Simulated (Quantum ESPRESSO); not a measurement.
**Run report: WB2, band-structure run (part 1 of 2)**

- system: WB2 (3 atoms in the cell)
- method: Kohn-Sham DFT of a periodic cell, PBEsol, GBRV 1.5 PBEsol, no spin polarisation (Quantum ESPRESSO 7.5)

The structure derives from an entry of the Crystallography Open Database.

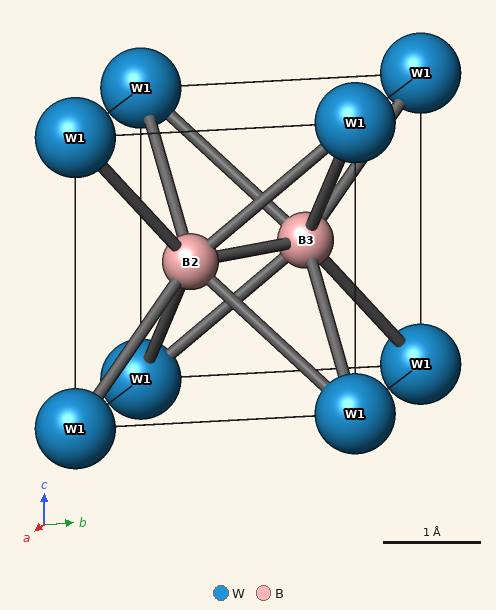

**Figure 1.** The structure (ball-and-stick view of the cell of the calculation, seen slightly off an axis; atoms are numbered from 1 in the order of the input). An atom can appear more than once, as a periodic image.

The input
```
&CONTROL
  calculation = 'scf'
  prefix = 'pwscf'
  outdir = './tmp'
  pseudo_dir = './pseudo'
  tprnfor = .true.
  tstress = .true.
  disk_io = 'low'
/
&SYSTEM
  ibrav = 0
  celldm(1) = 8
  nat = 3
  ntyp = 2
  ecutwfc = 56
  ecutrho = 448
  nbnd = 16
  occupations = 'smearing'
  smearing = 'fd'
  degauss = 0.00367493
/
&ELECTRONS
  conv_thr = 6d-10
  electron_maxstep = 120
  mixing_beta = 0.5
/
ATOMIC_SPECIES
W    183.8400 w_pbesol_v1.2.uspp.F.UPF
B     10.8100 b_pbesol_v1.4.uspp.F.UPF
CELL_PARAMETERS alat
  0.7133716120462   0.0000000000000   0.0000000000000
 -0.3566858060231   0.6177979383638   0.0000000000000
  0.0000000000000   0.0000000000000   0.7204580850136
ATOMIC_POSITIONS crystal
W      0.0000000000    0.0000000000    0.0000000000
B      0.6666666667    0.3333333333    0.5000000000
B      0.3333333333    0.6666666667    0.5000000000
K_POINTS automatic
10 10 9 0 0 0
```

File bands.in
```
&CONTROL
  calculation = 'bands'
  prefix = 'pwscf'
  outdir = './tmp'
  pseudo_dir = './pseudo'
  disk_io = 'low'
  verbosity = 'high'
/
&SYSTEM
  ibrav = 0
  celldm(1) = 8
  nat = 3
  ntyp = 2
  ecutwfc = 56
  ecutrho = 448
  nbnd = 16
  occupations = 'smearing'
  smearing = 'fd'
  degauss = 0.00367493
/
&ELECTRONS
  conv_thr = 1d-08
  electron_maxstep = 120
  mixing_beta = 0.5
  diago_full_acc = .true.
  startingwfc = 'random'
/
ATOMIC_SPECIES
W    183.8400 w_pbesol_v1.2.uspp.F.UPF
B     10.8100 b_pbesol_v1.4.uspp.F.UPF
CELL_PARAMETERS alat
  0.7133716120462   0.0000000000000   0.0000000000000
 -0.3566858060231   0.6177979383638   0.0000000000000
  0.0000000000000   0.0000000000000   0.7204580850136
ATOMIC_POSITIONS crystal
W      0.0000000000    0.0000000000    0.0000000000
B      0.6666666667    0.3333333333    0.5000000000
B      0.3333333333    0.6666666667    0.5000000000
K_POINTS crystal
60
 0.0000000000  0.0000000000  0.0000000000 1
 0.0833333333  0.0000000000  0.0000000000 1
 0.1666666667  0.0000000000  0.0000000000 1
 0.2500000000  0.0000000000  0.0000000000 1
 0.3333333333  0.0000000000  0.0000000000 1
 0.4166666667  0.0000000000  0.0000000000 1
 0.5000000000  0.0000000000  0.0000000000 1
 0.4444444444  0.1111111111  0.0000000000 1
 0.3888888889  0.2222222222  0.0000000000 1
 0.3333333333  0.3333333333  0.0000000000 1
 0.2916666667  0.2916666667  0.0000000000 1
 0.2500000000  0.2500000000  0.0000000000 1
 0.2083333333  0.2083333333  0.0000000000 1
 0.1666666667  0.1666666667  0.0000000000 1
 0.1250000000  0.1250000000  0.0000000000 1
 0.0833333333  0.0833333333  0.0000000000 1
 0.0416666667  0.0416666667  0.0000000000 1
 0.0000000000  0.0000000000  0.0000000000 1
 0.0000000000  0.0000000000  0.0833333333 1
 0.0000000000  0.0000000000  0.1666666667 1
 0.0000000000  0.0000000000  0.2500000000 1
 0.0000000000  0.0000000000  0.3333333333 1
 0.0000000000  0.0000000000  0.4166666667 1
 0.0000000000  0.0000000000  0.5000000000 1
 0.0714285714  0.0000000000  0.5000000000 1
 0.1428571429  0.0000000000  0.5000000000 1
 0.2142857143  0.0000000000  0.5000000000 1
 0.2857142857  0.0000000000  0.5000000000 1
 0.3571428571  0.0000000000  0.5000000000 1
 0.4285714286  0.0000000000  0.5000000000 1
 0.5000000000  0.0000000000  0.5000000000 1
 0.4583333333  0.0833333333  0.5000000000 1
 0.4166666667  0.1666666667  0.5000000000 1
 0.3750000000  0.2500000000  0.5000000000 1
 0.3333333333  0.3333333333  0.5000000000 1
 0.2962962963  0.2962962963  0.5000000000 1
 0.2592592593  0.2592592593  0.5000000000 1
 0.2222222222  0.2222222222  0.5000000000 1
 0.1851851852  0.1851851852  0.5000000000 1
 0.1481481481  0.1481481481  0.5000000000 1
 0.1111111111  0.1111111111  0.5000000000 1
 0.0740740741  0.0740740741  0.5000000000 1
 0.0370370370  0.0370370370  0.5000000000 1
 0.0000000000  0.0000000000  0.5000000000 1
 0.5000000000  0.0000000000  0.5000000000 1
 0.5000000000  0.0000000000  0.4285714286 1
 0.5000000000  0.0000000000  0.3571428571 1
 0.5000000000  0.0000000000  0.2857142857 1
 0.5000000000  0.0000000000  0.2142857143 1
 0.5000000000  0.0000000000  0.1428571429 1
 0.5000000000  0.0000000000  0.0714285714 1
 0.5000000000  0.0000000000  0.0000000000 1
 0.3333333333  0.3333333333  0.0000000000 1
 0.3333333333  0.3333333333  0.0714285714 1
 0.3333333333  0.3333333333  0.1428571429 1
 0.3333333333  0.3333333333  0.2142857143 1
 0.3333333333  0.3333333333  0.2857142857 1
 0.3333333333  0.3333333333  0.3571428571 1
 0.3333333333  0.3333333333  0.4285714286 1
 0.3333333333  0.3333333333  0.5000000000 1
```

Run as:
```bash
OMP_NUM_THREADS=1 mpirun -n 2 pw.x -nk 2 -in pw.in > pw.out
OMP_NUM_THREADS=1 mpirun -n 2 pw.x -nk 2 -in bands.in > bands.out
```

Log
```
This program is part of the open-source Quantum ESPRESSO suite
     for quantum simulation of materials; please cite
         "P. Giannozzi et al., J. Phys.:Condens. Matter 21 395502 (2009);
         "P. Giannozzi et al., J. Phys.:Condens. Matter 29 465901 (2017);
         "P. Giannozzi et al., J. Chem. Phys. 152 154105 (2020);
          URL
     in publications or presentations arising from this work. More details at

     Message from routine setup:
     using ibrav=0 with symmetry is DISCOURAGED, use correct ibrav instead

     K-points division:     npool     =       2
     Subspace diagonalization in iterative solution of the eigenvalue problem:
     a serial algorithm will be used

     G-vector sticks info
     --------------------
     sticks:   dense  smooth     PW     G-vecs:    dense   smooth      PW
     Sum        1015     499    151                26061     9261    1557

     Using Slab Decomposition

     bravais-lattice index     =            0
     lattice parameter (alat)  =       8.0000  a.u.
     unit-cell volume          =     162.5702 (a.u.)^3
     number of atoms/cell      =            3
     number of atomic types    =            2
     number of electrons       =        20.00
     number of Kohn-Sham states=           16
     kinetic-energy cutoff     =      56.0000  Ry
     charge density cutoff     =     448.0000  Ry
     scf convergence threshold =      6.0E-10
     mixing beta               =       0.5000
     number of iterations used =            8  plain     mixing
     Exchange-correlation= SLA  PW   PSX  PSC
                           (   1   4  10   8   0   0   0)

     celldm(1)=   8.000000  celldm(2)=   0.000000  celldm(3)=   0.000000
     celldm(4)=   0.000000  celldm(5)=   0.000000  celldm(6)=   0.000000

     crystal axes: (cart. coord. in units of alat)
               a(1) = (   0.713372   0.000000   0.000000 )
               a(2) = (  -0.356686   0.617798   0.000000 )
               a(3) = (   0.000000   0.000000   0.720458 )

     reciprocal axes: (cart. coord. in units 2 pi/alat)
               b(1) = (  1.401794  0.809326 -0.000000 )
               b(2) = (  0.000000  1.618652  0.000000 )
               b(3) = (  0.000000 -0.000000  1.388006 )

     PseudoPot. # 1 for W  read from file:
     w_pbesol_v1.2.uspp.F.UPF
     Pseudo is Ultrasoft + core correction, Zval = 14.0
     Generated by new atomic code, or converted to UPF format
     Using radial grid of  923 points,  8 beta functions with:
                l(1) =   0
                l(2) =   0
                l(3) =   0
                l(4) =   1
                l(5) =   1
                l(6) =   2
                l(7) =   2
                l(8) =   3
     Q(r) pseudized with  6 coefficients,  rinner =    1.350   1.350   1.350
                                                       1.350   1.350   1.350
                                                       1.350

     PseudoPot. # 2 for B  read from file:
     b_pbesol_v1.4.uspp.F.UPF
     Pseudo is Ultrasoft + core correction, Zval =  3.0
     Generated by new atomic code, or converted to UPF format
     Using radial grid of  781 points,  4 beta functions with:
                l(1) =   0
                l(2) =   0
                l(3) =   1
                l(4) =   1
     Q(r) pseudized with  8 coefficients,  rinner =    1.100   1.100   1.100

     atomic species   valence    mass     pseudopotential
     W                14.00   183.84000     W ( 1.00)
     B                 3.00    10.81000     B ( 1.00)

     24 Sym. Ops., with inversion, found

   Cartesian axes

     site n.     atom                  positions (alat units)
         1        W      tau(   1) = (   0.0000000   0.0000000   0.0000000  )
         2        B      tau(   2) = (   0.3566858   0.2059326   0.3602290  )
         3        B      tau(   3) = (  -0.0000000   0.4118653   0.3602290  )

     number of k points=    70  Fermi-Dirac smearing, width (Ry)=  0.0037
                       cart. coord. in units 2pi/alat
        k(    1) = (   0.0000000   0.0000000   0.0000000), wk =   0.0022222
        k(    2) = (   0.0000000   0.0000000   0.1542229), wk =   0.0044444
        k(    3) = (   0.0000000   0.0000000   0.3084457), wk =   0.0044444
        k(    4) = (   0.0000000   0.0000000   0.4626686), wk =   0.0044444
        k(    5) = (   0.0000000   0.0000000   0.6168915), wk =   0.0044444
        k(    6) = (   0.0000000   0.1618652   0.0000000), wk =   0.0133333
        k(    7) = (   0.0000000   0.1618652   0.1542229), wk =   0.0266667
        k(    8) = (   0.0000000   0.1618652   0.3084457), wk =   0.0266667
        k(    9) = (   0.0000000   0.1618652   0.4626686), wk =   0.0266667
        k(   10) = (   0.0000000   0.1618652   0.6168915), wk =   0.0266667
        k(   11) = (   0.0000000   0.3237304   0.0000000), wk =   0.0133333
        k(   12) = (   0.0000000   0.3237304   0.1542229), wk =   0.0266667
        k(   13) = (   0.0000000   0.3237304   0.3084457), wk =   0.0266667
        k(   14) = (   0.0000000   0.3237304   0.4626686), wk =   0.0266667
        k(   15) = (   0.0000000   0.3237304   0.6168915), wk =   0.0266667
        k(   16) = (   0.0000000   0.4855957   0.0000000), wk =   0.0133333
        k(   17) = (   0.0000000   0.4855957   0.1542229), wk =   0.0266667
        k(   18) = (   0.0000000   0.4855957   0.3084457), wk =   0.0266667
        k(   19) = (   0.0000000   0.4855957   0.4626686), wk =   0.0266667
        k(   20) = (   0.0000000   0.4855957   0.6168915), wk =   0.0266667
        k(   21) = (   0.0000000   0.6474609   0.0000000), wk =   0.0133333
        k(   22) = (   0.0000000   0.6474609   0.1542229), wk =   0.0266667
        k(   23) = (   0.0000000   0.6474609   0.3084457), wk =   0.0266667
        k(   24) = (   0.0000000   0.6474609   0.4626686), wk =   0.0266667
        k(   25) = (   0.0000000   0.6474609   0.6168915), wk =   0.0266667
        k(   26) = (   0.0000000  -0.8093261   0.0000000), wk =   0.0066667
        k(   27) = (   0.0000000  -0.8093261   0.1542229), wk =   0.0133333
        k(   28) = (   0.0000000  -0.8093261   0.3084457), wk =   0.0133333
        k(   29) = (   0.0000000  -0.8093261   0.4626686), wk =   0.0133333
        k(   30) = (   0.0000000  -0.8093261   0.6168915), wk =   0.0133333
        k(   31) = (   0.1401794   0.2427978   0.0000000), wk =   0.0133333
        k(   32) = (   0.1401794   0.2427978   0.1542229), wk =   0.0266667
        k(   33) = (   0.1401794   0.2427978   0.3084457), wk =   0.0266667
        k(   34) = (   0.1401794   0.2427978   0.4626686), wk =   0.0266667
        k(   35) = (   0.1401794   0.2427978   0.6168915), wk =   0.0266667
        k(   36) = (   0.1401794   0.4046631   0.0000000), wk =   0.0266667
        k(   37) = (   0.1401794   0.4046631   0.1542229), wk =   0.0533333
        k(   38) = (   0.1401794   0.4046631   0.3084457), wk =   0.0533333
        k(   39) = (   0.1401794   0.4046631   0.4626686), wk =   0.0533333
        k(   40) = (   0.1401794   0.4046631   0.6168915), wk =   0.0533333
        k(   41) = (   0.1401794   0.5665283   0.0000000), wk =   0.0266667
        k(   42) = (   0.1401794   0.5665283   0.1542229), wk =   0.0533333
        k(   43) = (   0.1401794   0.5665283   0.3084457), wk =   0.0533333
        k(   44) = (   0.1401794   0.5665283   0.4626686), wk =   0.0533333
        k(   45) = (   0.1401794   0.5665283   0.6168915), wk =   0.0533333
        k(   46) = (   0.1401794   0.7283935   0.0000000), wk =   0.0266667
        k(   47) = (   0.1401794   0.7283935   0.1542229), wk =   0.0533333
        k(   48) = (   0.1401794   0.7283935   0.3084457), wk =   0.0533333
        k(   49) = (   0.1401794   0.7283935   0.4626686), wk =   0.0533333
        k(   50) = (   0.1401794   0.7283935   0.6168915), wk =   0.0533333
        k(   51) = (   0.2803588   0.4855957   0.0000000), wk =   0.0133333
        k(   52) = (   0.2803588   0.4855957   0.1542229), wk =   0.0266667
        k(   53) = (   0.2803588   0.4855957   0.3084457), wk =   0.0266667
        k(   54) = (   0.2803588   0.4855957   0.4626686), wk =   0.0266667
        k(   55) = (   0.2803588   0.4855957   0.6168915), wk =   0.0266667
        k(   56) = (   0.2803588   0.6474609   0.0000000), wk =   0.0266667
        k(   57) = (   0.2803588   0.6474609   0.1542229), wk =   0.0533333
        k(   58) = (   0.2803588   0.6474609   0.3084457), wk =   0.0533333
        k(   59) = (   0.2803588   0.6474609   0.4626686), wk =   0.0533333
        k(   60) = (   0.2803588   0.6474609   0.6168915), wk =   0.0533333
        k(   61) = (   0.2803588   0.8093261   0.0000000), wk =   0.0133333
        k(   62) = (   0.2803588   0.8093261   0.1542229), wk =   0.0266667
        k(   63) = (   0.2803588   0.8093261   0.3084457), wk =   0.0266667
        k(   64) = (   0.2803588   0.8093261   0.4626686), wk =   0.0266667
        k(   65) = (   0.2803588   0.8093261   0.6168915), wk =   0.0266667
        k(   66) = (   0.4205382   0.7283935   0.0000000), wk =   0.0133333
        k(   67) = (   0.4205382   0.7283935   0.1542229), wk =   0.0266667
        k(   68) = (   0.4205382   0.7283935   0.3084457), wk =   0.0266667
        k(   69) = (   0.4205382   0.7283935   0.4626686), wk =   0.0266667
        k(   70) = (   0.4205382   0.7283935   0.6168915), wk =   0.0266667

     Dense  grid:    26061 G-vectors     FFT dimensions: (  40,  40,  40)

     Smooth grid:     9261 G-vectors     FFT dimensions: (  27,  27,  27)

     Initial potential from superposition of free atoms

     starting charge      19.8991, renormalised to      20.0000

     negative rho (up, down):  6.073E-02 0.000E+00
     Starting wfcs are   21 randomized atomic wfcs

     Self-consistent Calculation

     iteration #  1     ecut=    56.00 Ry     beta= 0.50
     Davidson diagonalization with overlap
     ethr =  1.00E-02,  avg # of iterations =  2.7

     negative rho (up, down):  6.273E-02 0.000E+00

     total energy              =    -171.60033701 Ry
     estimated scf accuracy    <       0.46662961 Ry

     iteration #  2     ecut=    56.00 Ry     beta= 0.50
     Davidson diagonalization with overlap
     ethr =  2.33E-03,  avg # of iterations =  2.1

     negative rho (up, down):  6.492E-02 0.000E+00

     total energy              =    -171.74372929 Ry
     estimated scf accuracy    <       0.14348784 Ry

     iteration #  3     ecut=    56.00 Ry     beta= 0.50
     Davidson diagonalization with overlap
     ethr =  7.17E-04,  avg # of iterations =  1.8

     negative rho (up, down):  6.664E-02 0.000E+00

     total energy              =    -171.77242026 Ry
     estimated scf accuracy    <       0.00061475 Ry

     iteration #  4     ecut=    56.00 Ry     beta= 0.50
     Davidson diagonalization with overlap
     ethr =  3.07E-06,  avg # of iterations =  5.5

     negative rho (up, down):  6.694E-02 0.000E+00

     total energy              =    -171.77266448 Ry
     estimated scf accuracy    <       0.00002337 Ry

     iteration #  5     ecut=    56.00 Ry     beta= 0.50
     Davidson diagonalization with overlap
     ethr =  1.17E-07,  avg # of iterations =  2.6

     negative rho (up, down):  6.690E-02 0.000E+00

     total energy              =    -171.77266848 Ry
     estimated scf accuracy    <       0.00000122 Ry

     iteration #  6     ecut=    56.00 Ry     beta= 0.50
     Davidson diagonalization with overlap
     ethr =  6.12E-09,  avg # of iterations =  2.9

     negative rho (up, down):  6.684E-02 0.000E+00

     total energy              =    -171.77266876 Ry
     estimated scf accuracy    <       0.00000004 Ry

     iteration #  7     ecut=    56.00 Ry     beta= 0.50
     Davidson diagonalization with overlap
     ethr =  1.86E-10,  avg # of iterations =  2.3

     negative rho (up, down):  6.684E-02 0.000E+00

     total energy              =    -171.77266876 Ry
     estimated scf accuracy    <          3.1E-09 Ry

     iteration #  8     ecut=    56.00 Ry     beta= 0.50
     Davidson diagonalization with overlap
     ethr =  1.57E-11,  avg # of iterations =  2.1

     negative rho (up, down):  6.684E-02 0.000E+00

     End of self-consistent calculation

          k = 0.0000 0.0000 0.0000 (  1177 PWs)   bands (ev):

   -52.3203 -16.6644 -16.4000 -16.4000   6.0328  16.5100  16.5100  16.5804
    19.0790  23.1856  23.1856  26.1830  26.1830  26.2789  26.2789  26.5471

          k = 0.0000 0.0000 0.1542 (  1165 PWs)   bands (ev):

   -52.3183 -16.7170 -16.3954 -16.3954   6.2903  15.9907  16.6869  16.6869
    19.5348  22.1632  22.1632  25.5752  25.5752  26.4948  27.6886  27.6886

          k = 0.0000 0.0000 0.3084 (  1154 PWs)   bands (ev):

   -52.3131 -16.8480 -16.3835 -16.3835   7.0201  14.6656  17.2140  17.2140
    20.6310  20.7416  20.7416  24.1274  24.1274  26.3668  30.2347  30.5368

          k = 0.0000 0.0000 0.4627 (  1130 PWs)   bands (ev):

   -52.3073 -16.9934 -16.3700 -16.3700   8.1059  13.0881  18.0800  18.0800
    19.6939  19.6939  22.0949  22.4071  22.4071  26.2276  30.5795  32.9797

          k = 0.0000 0.0000 0.6169 (  1142 PWs)   bands (ev):

   -52.3035 -17.0863 -16.3611 -16.3611   9.3064  11.6249  19.1510  19.1510
    19.2587  19.2587  20.7444  20.7444  23.3782  26.1402  30.6046  34.0193

          k = 0.0000 0.1619 0.0000 (  1151 PWs)   bands (ev):

   -52.3168 -16.6554 -16.4606 -16.4141   6.2693  16.0380  16.6259  16.7259
    18.6036  23.0747  23.8501  24.4482  24.7936  27.2989  27.7929  28.1672
```

Time and hardware: the PBEsol band structure behind this (3 atoms in its input) took 23 s on 2 MPI ranks of Arm Neoverse V1. The host was shared with other jobs.
